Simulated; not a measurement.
# A sum rule for BaZrO₃

BaZrO₃ in the cubic space group Pm3̄m, with a = 4.191 Å. The run used r²SCAN, from independent transitions between the bands, on a mesh of 6 × 6 × 6 k-points, with Gaussian lines of 0.17 eV full width.

All transitions between bands add to the electrons' share of the dielectric constant, ε∞, each weighted by the inverse of its energy.

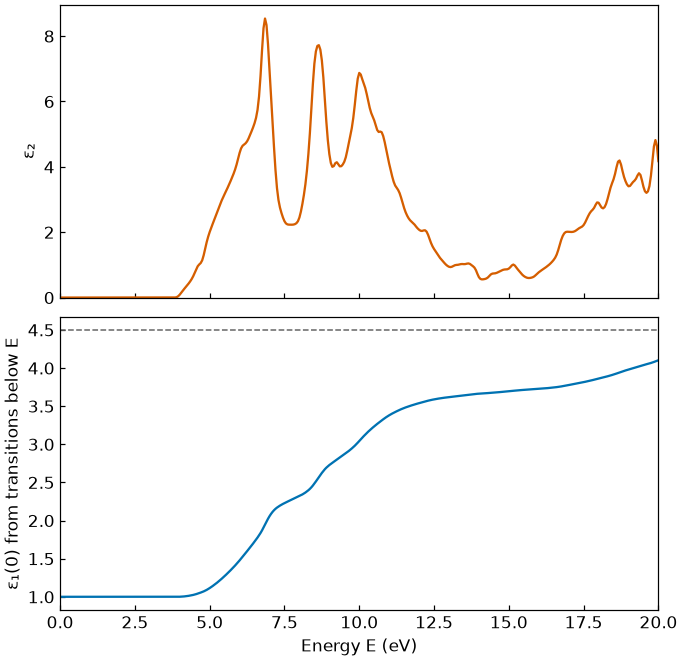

The lower curve adds up the transitions by ε₁(0) = 1 + (2/π) ∫ ε₂(E)/E dE, from zero to the energy on the axis. The dashed line marks where the run's own curve of ε₁ starts, 4.49. Half of what exceeds 1 is reached at 9.1 eV; transitions above 12 eV add 0.95. The integral ends at 4.10; the missing 0.39 belongs to transitions beyond the plot. Weighted with E instead of 1/E, the same integral counts electrons: up to 20 eV it comes to 17.7 electrons for each BaZrO₃.

Without local fields ε∞ as a rule comes out larger than with them. The attraction between electron and hole is left out; it would move strength to lower energies. r²SCAN as a rule gives too small a gap, and with it too large a dielectric constant.

Unless a measurement is named, the values are calculated.

Run time: 8.3 s on 4 threads of AMD EPYC 9R45 (Zen 5), shared host (SCF and optical response, r2SCAN, BaZrO3, 5 atoms, k-mesh 5×5×5, cutoff 500 eV, dense mesh 6×6×6).
